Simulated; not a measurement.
# Si (Fd-3m): Sb in place of Si, part 2 of 3

Aim: put Sb in place of Si into a supercell of Si (Fd-3m) with 32 atoms, relax the atoms and find what it costs and how the neighbours respond, in several charge states.

DFT PBEsol, scalar-relativistic, plane waves, PAW.

### 6 The log goes on: Sb_Si, charge +0, atoms relaxed at the host's cell

The log, continued:

```text
Per-site moments (μB) at R_I (Å): [(0.0033565368441698705, 1.0533385911917517), (0.002259720349885941, 0.9639198016935213), (0.002871793620257337, 0.9642919408112842), (0.0022597203498859893, 0.9639198016935212), (0.002259720349885964, 0.9639198016935213), (0.0022597203498859585, 0.9639198016935218), (0.0028717936202571764, 0.9642919408112834), (0.002259720349885982, 0.963919801693521), (0.0022597203498859377, 0.9639198016935212), (0.002259720349885915, 0.9639198016935207), (0.002259720349885996, 0.9639198016935218), (0.0028717936202572346, 0.9642919408112838), (0.0022597203498859572, 0.9639198016935219), (0.002259720349885912, 0.9639198016935212), (0.002259720349885985, 0.9639198016935215), (0.002259720349886, 0.9639198016935212), (0.003388388538011411, 0.963919801693521), (0.0033883885380113538, 0.9639198016935212), (0.0024104636005231363, 0.9642919408112842), (0.0024104636005231155, 0.9642919408112838), (0.0033883885380113464, 0.9639198016935212), (0.0024104636005231692, 0.9642919408112842), (0.00241046360052315, 0.9642919408112842), (0.002410463600523098, 0.9642919408112838), (0.002410463600523105, 0.9642919408112842), (0.0024104636005230985, 0.9642919408112848), (0.0024104636005231237, 0.9642919408112848), (0.002410463600523118, 0.9642919408112838), (0.002410463600523163, 0.9642919408112834), (0.002410463600523096, 0.9642919408112846), (0.0033883885380113117, 0.9639198016935207), (0.002410463600523114, 0.9642919408112842)]
Free energy (F): -25673.479451 eV
Harris-Foulkes:  -25673.479451 eV  (|F-HF|=3.13e-10)
Internal energy: -25673.473240 eV  (E = F + TS)
E sigma→0 (E₀):  -25673.476346 eV
Entropy (-TS):   -0.006210 eV (-0.194 meV/atom)
Fermi energy:    6.921266 eV
--- Per-component energies (eV) ---
  E_band       = -51.394948
  E_kinetic    = 1463.872392
  E_local      = -3138.176391  (includes V_loc(G=0)·N_el)
  E_nonlocal   = 1175.678107
  E_hartree    = 1287.132344
  E_xc         = -1835.690838
  E_vxc        = -1552.479496  (∫ρ·V_xc dr)
  E_paw        = -19969.356798  (= ΣΔE_a)
  E_vpaw       = -574.554442  (= ΣTr[D̂ρ^β])
  E_aug_tail   = 0.000182  (compensation charges beyond the density's cutoff)
  E_ewald      = -4658.242476
  E_core_change = 1.310237  (= ΣΔE_core)
  E_smearing   = -0.006210  (= −TS)
  E_closure    = 0.000000  (closes the sum)
  Σ components = -25673.479451   (vs F -25673.479451, Δ=0.00e0)
--- Forces (eV/Å), atoms counted from 1 ---
  atom   1  Sb     0.00000000     0.00000000     0.00000000
  atom   2  Si    -0.01880159    -0.01445520    -0.01880159
  atom   3  Si     0.00000000    -0.00000000     0.00000000
  atom   4  Si     0.01880159    -0.01880159     0.01445520
  atom   5  Si    -0.01445520    -0.01880159    -0.01880159
  atom   6  Si     0.01880159    -0.01445520     0.01880159
  atom   7  Si     0.00000000     0.00000000     0.00000000
  atom   8  Si     0.01880159     0.01880159    -0.01445520
  atom   9  Si     0.01445520     0.01880159    -0.01880159
  atom  10  Si    -0.01880159     0.01445520     0.01880159
  atom  11  Si    -0.01880159     0.01880159     0.01445520
  atom  12  Si     0.00000000     0.00000000    -0.00000000
  atom  13  Si     0.01445520    -0.01880159     0.01880159
  atom  14  Si     0.01880159     0.01445520    -0.01880159
  atom  15  Si    -0.01880159    -0.01880159    -0.01445520
  atom  16  Si    -0.01445520     0.01880159     0.01880159
  atom  17  Si    -0.00897237    -0.00897237    -0.00897237
  atom  18  Si     0.00897237    -0.00897237     0.00897237
  atom  19  Si     0.01948603     0.01754765     0.01948603
  atom  20  Si    -0.01754765    -0.01948603     0.01948603
  atom  21  Si    -0.00897237     0.00897237     0.00897237
  atom  22  Si    -0.01948603     0.01754765    -0.01948603
  atom  23  Si     0.01948603     0.01948603     0.01754765
  atom  24  Si    -0.01948603    -0.01948603     0.01754765
  atom  25  Si     0.01948603    -0.01754765    -0.01948603
  atom  26  Si    -0.01948603     0.01948603    -0.01754765
  atom  27  Si    -0.01948603    -0.01754765     0.01948603
  atom  28  Si     0.01754765     0.01948603     0.01948603
  atom  29  Si     0.01948603    -0.01948603    -0.01754765
  atom  30  Si    -0.01754765     0.01948603    -0.01948603
  atom  31  Si     0.00897237     0.00897237    -0.00897237
  atom  32  Si     0.01754765    -0.01948603    -0.01948603
  max |Σ_I F_I| component: 1.04e-17 eV/Å
--- Band table (eV) ---
  k-point 0 ↑: bands = ["-22.5433", "-22.5433", "-22.5433", "-22.5164", "-22.5164", "-5.1846", "-4.7779", "-4.7779", "-4.7779", "-3.5015", "-2.9049", "-2.9049", "-2.9049", "-2.8417", "-2.8417", "-2.8417", "-2.8299", "-2.8299", "-2.7975", "-2.7975", "-2.7975", "-0.4830", "0.0092", "0.0092", "0.0092", "0.0238", "0.0238", "0.0238", "0.0262", "0.0262", "0.0326", "0.0326", "0.0326", "2.3714", "2.4636", "2.4636", "2.4636", "2.7295", "2.7295", "2.7295", "2.7985", "2.7985", "2.7985", "2.8348", "2.8760", "2.8760", "2.8760", "2.8806", "2.8806", "4.1488", "4.1488", "4.1488", "4.1543", "4.1543", "4.1543", "4.1783", "4.1783", "4.1829", "4.2733", "4.2733", "4.2733", "5.6334", "5.6334", "5.6586", "5.6586", "5.6586", "5.6724", "5.6724", "5.6724", "7.5523", "7.7448", "7.7448", "7.7448", "7.8123", "7.8123", "7.8123", "7.8643", "7.8643", "7.8643", "8.0090", "8.0090", "8.3128", "8.3715", "8.3715", "8.3715", "9.8491", "9.8491", "9.8491", "9.8823", "9.8823", "9.8823", "9.9742", "9.9742", "10.5194", "10.7311", "10.7311", "10.7311", "10.8100", "10.8100", "10.8100", "10.8438", "10.8438"]
  k-point 1 ↑: bands = ["-22.5433", "-22.5433", "-22.5433", "-22.5164", "-22.5164", "-5.4460", "-4.6294", "-4.2671", "-4.2671", "-4.2255", "-3.6185", "-3.4170", "-3.3888", "-3.3888", "-3.1909", "-2.6335", "-2.4489", "-2.4489", "-2.4218", "-1.5196", "-1.3356", "-1.3356", "-1.3294", "-0.3925", "-0.1638", "-0.1638", "-0.1423", "-0.0783", "0.0123", "0.0202", "0.0202", "0.6462", "2.0298", "2.0616", "2.0616", "2.1075", "2.1216", "2.1216", "2.1397", "2.1533", "2.8783", "2.9270", "2.9270", "3.0096", "3.6353", "3.6363", "3.6363", "3.6574", "3.7483", "3.7483", "3.7890", "3.7918", "3.7918", "3.8017", "3.8845", "3.9480", "3.9675", "3.9675", "4.9525", "4.9525", "4.9541", "5.0257", "5.0593", "5.0728", "5.1703", "5.1703", "5.2078", "5.6053", "5.6053", "6.9041", "7.7696", "8.1824", "8.2829", "8.2829", "8.3571", "8.3717", "8.6490", "8.6595", "8.6595", "8.7125", "8.7911", "8.7983", "8.8063", "8.8063", "9.1664", "9.1748", "9.1748", "9.3049", "9.8531", "9.9575", "9.9575", "10.0492", "10.0881", "10.0881", "10.1299", "10.2091", "10.2091", "10.2132", "10.2296", "10.2694", "10.2694", "10.3844"]
  k-point 0 ↓: bands = ["-22.5419", "-22.5419", "-22.5419", "-22.5150", "-22.5150", "-5.1749", "-4.7679", "-4.7679", "-4.7679", "-3.4932", "-2.8955", "-2.8955", "-2.8955", "-2.8333", "-2.8333", "-2.8333", "-2.8215", "-2.8215", "-2.7889", "-2.7889", "-2.7889", "-0.4734", "0.0186", "0.0186", "0.0186", "0.0327", "0.0327", "0.0327", "0.0348", "0.0348", "0.0411", "0.0411", "0.0411", "2.3811", "2.4729", "2.4729", "2.4729", "2.7418", "2.7418", "2.7418", "2.8096", "2.8096", "2.8096", "2.8467", "2.8876", "2.8876", "2.8876", "2.8921", "2.8921", "4.1575", "4.1575", "4.1575", "4.1627", "4.1627", "4.1627", "4.1867", "4.1867", "4.1910", "4.2818", "4.2818", "4.2818", "5.6399", "5.6399", "5.6651", "5.6651", "5.6651", "5.6793", "5.6793", "5.6793", "7.5719", "7.7644", "7.7644", "7.7644", "7.8295", "7.8295", "7.8295", "7.8821", "7.8821", "7.8821", "8.0267", "8.0267", "8.3270", "8.3852", "8.3852", "8.3852", "9.8618", "9.8618", "9.8618", "9.8942", "9.8942", "9.8942", "9.9859", "9.9859", "10.5367", "10.7468", "10.7468", "10.7468", "10.8264", "10.8264", "10.8264", "10.8596", "10.8596"]
  k-point 1 ↓: bands = ["-22.5419", "-22.5419", "-22.5419", "-22.5150", "-22.5150", "-5.4359", "-4.6201", "-4.2571", "-4.2571", "-4.2160", "-3.6098", "-3.4079", "-3.3800", "-3.3800", "-3.1816", "-2.6251", "-2.4405", "-2.4405", "-2.4136", "-1.5114", "-1.3274", "-1.3274", "-1.3217", "-0.3834", "-0.1560", "-0.1560", "-0.1344", "-0.0676", "0.0227", "0.0306", "0.0306", "0.6536", "2.0380", "2.0743", "2.0743", "2.1196", "2.1301", "2.1301", "2.1481", "2.1664", "2.8904", "2.9385", "2.9385", "3.0208", "3.6459", "3.6473", "3.6473", "3.6683", "3.7584", "3.7584", "3.7992", "3.8011", "3.8011", "3.8117", "3.8939", "3.9580", "3.9770", "3.9770", "4.9602", "4.9602", "4.9624", "5.0333", "5.0659", "5.0791", "5.1775", "5.1775", "5.2150", "5.6126", "5.6126", "6.9232", "7.7899", "8.2002", "8.2996", "8.2996", "8.3720", "8.3883", "8.6639", "8.6740", "8.6740", "8.7263", "8.8052", "8.8128", "8.8214", "8.8214", "9.1825", "9.1907", "9.1907", "9.3205", "9.8688", "9.9714", "9.9714", "10.0636", "10.1002", "10.1002", "10.1436", "10.2225", "10.2225", "10.2262", "10.2432", "10.2826", "10.2826", "10.3959"]
--- Relaxed structure (3 steps of the walk, 3 accepted, 0 SCFs on fresh bases) ---
  F+E_penalty+E_count = -25673.47945066 eV   max|allowed force component| = 1.949e-2 eV/Å
  atoms:
    - { symbol: Sb, position: [0.24999999999999994, 0.0, 0.49999999999999994] }
    - { symbol: Si, position: [0.501300619116452, 0.0, 0.24576140932518337] }
    - { symbol: Si, position: [0.7499999999999999, 0.0, 0.0] }
    - { symbol: Si, position: [-0.004238590674816606, 0.25130061911645196, 0.49999999999999994] }
    - { symbol: Si, position: [0.25, 0.251300619116452, 0.2457614093251834] }
    - { symbol: Si, position: [-0.004238590674816578, 0.0, 0.751300619116452] }
    - { symbol: Si, position: [0.7499999999999998, 0.4999999999999999, 0.5] }
    - { symbol: Si, position: [0.5042385906748166, 0.2542385906748166, 0.005539209791268651] }
    - { symbol: Si, position: [0.7555392097912687, 0.2542385906748167, 0.7542385906748166] }
    - { symbol: Si, position: [-0.0013006191164520314, 0.49446079020873135, 0.24869938088354798] }
    - { symbol: Si, position: [0.501300619116452, 0.7457614093251832, 0.5] }
    - { symbol: Si, position: [0.24999999999999994, 0.49999999999999994, 0.0] }
    - { symbol: Si, position: [0.7444607902087312, 0.7486993808835479, 0.24869938088354795] }
    - { symbol: Si, position: [0.5042385906748166, 0.5055392097912687, 0.7542385906748166] }
    - { symbol: Si, position: [-0.0013006191164520176, 0.7486993808835479, -0.005539209791268596] }
    - { symbol: Si, position: [0.25, 0.7457614093251833, 0.751300619116452] }
    - { symbol: Si, position: [0.25000000000000017, 0.0, 0.7713170218982279] }
    - { symbol: Si, position: [0.521317021898228, -5.204170427930421e-18, 0.5000000000000001] }
    - { symbol: Si, position: [0.7508641422314131, 0.0, 0.2486672602656213] }
    - { symbol: Si, position: [0.0021968819657918193, 0.2513327397343788, 0.7513327397343788] }
    - { symbol: Si, position: [0.25, 0.271317021898228, 0.5] }
    - { symbol: Si, position: [-0.0013327397343787547, 0.0, 0.0008641422314130653] }
    - { symbol: Si, position: [0.7491358577685867, 0.4991358577685869, 0.7478031180342081] }
    - { symbol: Si, position: [0.5013327397343788, 0.2513327397343787, 0.2521968819657918] }
    - { symbol: Si, position: [0.7491358577685869, 0.24780311803420824, -0.0008641422314130676] }
    - { symbol: Si, position: [-0.0013327397343787545, 0.5008641422314131, 0.5] }
    - { symbol: Si, position: [0.5013327397343788, 0.7521968819657916, 0.7513327397343786] }
    - { symbol: Si, position: [0.24999999999999994, 0.500864142231413, 0.24866726026562122] }
    - { symbol: Si, position: [0.750864142231413, 0.7486672602656211, 0.5] }
    - { symbol: Si, position: [0.4978031180342082, 0.49913585776858693, -0.000864142231413065] }
    - { symbol: Si, position: [-0.021317021898227928, 0.7286829781017718, 0.22868297810177202] }
    - { symbol: Si, position: [0.25000000000000006, 0.7486672602656212, 0.0008641422314130676] }
--- Löwdin populations: 32 sites ---
  site symbol       q [e]    m [muB]
     0     Sb     14.6191     0.0126
     1     Si      3.9701     0.0085
     2     Si      3.9716     0.0104
     3     Si      3.9701     0.0085
     4     Si      3.9701     0.0085
     5     Si      3.9701     0.0085
     6     Si      3.9716     0.0104
     7     Si      3.9701     0.0085
     8     Si      3.9701     0.0085
     9     Si      3.9701     0.0085
    10     Si      3.9701     0.0085
    11     Si      3.9716     0.0104
    12     Si      3.9701     0.0085
    13     Si      3.9701     0.0085
    14     Si      3.9701     0.0085
    15     Si      3.9701     0.0085
    16     Si      3.9896     0.0124
    17     Si      3.9896     0.0124
    18     Si      3.9701     0.0091
    19     Si      3.9701     0.0091
    20     Si      3.9896     0.0124
    21     Si      3.9701     0.0091
    22     Si      3.9701     0.0091
    23     Si      3.9701     0.0091
    24     Si      3.9701     0.0091
    25     Si      3.9701     0.0091
    26     Si      3.9701     0.0091
    27     Si      3.9701     0.0091
    28     Si      3.9701     0.0091
    29     Si      3.9701     0.0091
    30     Si      3.9896     0.0124
    31     Si      3.9701     0.0091
  spilling = 0.008822 (of n_electrons = 139.000000)
```

It took 48 s on 8 threads of Intel Xeon at 2.50GHz (Skylake/Cascade Lake), shared host; peak memory 1.6 GiB.

Step by step:

```tsv
step	energy from step 1 (eV/cell)	largest force component (eV/Å)
1	0.0000	1.6947
2	-1.0602	0.0843
3	-1.0696	0.0195
```

Step 1 is the start.

The largest move, 0.20 Å, is shared by several atoms, Si21 among them.

Result: free energy -25673.479 eV, no gap on the mesh, cell moment 0.33 μB.

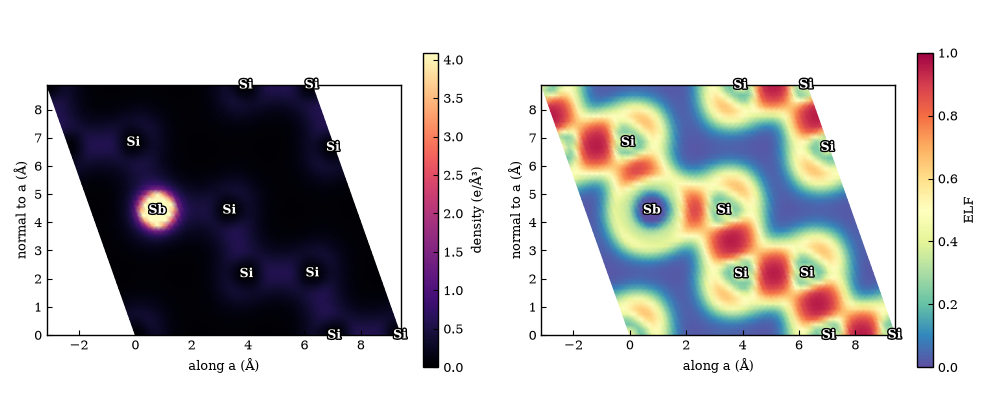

Density (left) and ELF (right) in a lattice plane of the grid's cell (edges 9.41 and 9.41 Å, at 0.000 of the third edge), which holds Sb and Si. Only atoms in the plane are labelled; the density scale stops at 4.09 e/Å³. Both are smooth fields of the valence electrons: close to the nuclei they are not physical.

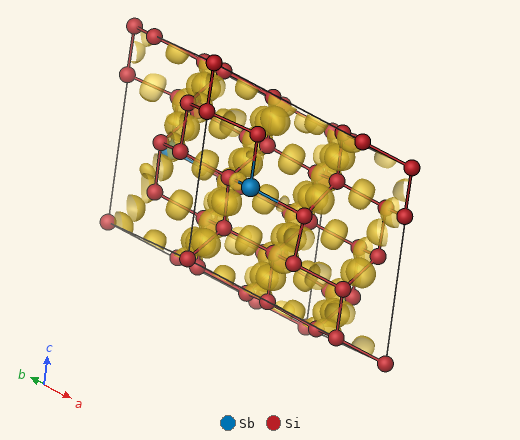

Surface of ELF = 0.82, drawn in one cell.

The highest ELF values outside the cores: 0.95 on the Si–Si line, 1.2 Å from Si; 0.88 on the Si–Sb line, 1.0 Å from Si.

(Continued in part 3 of 3.)
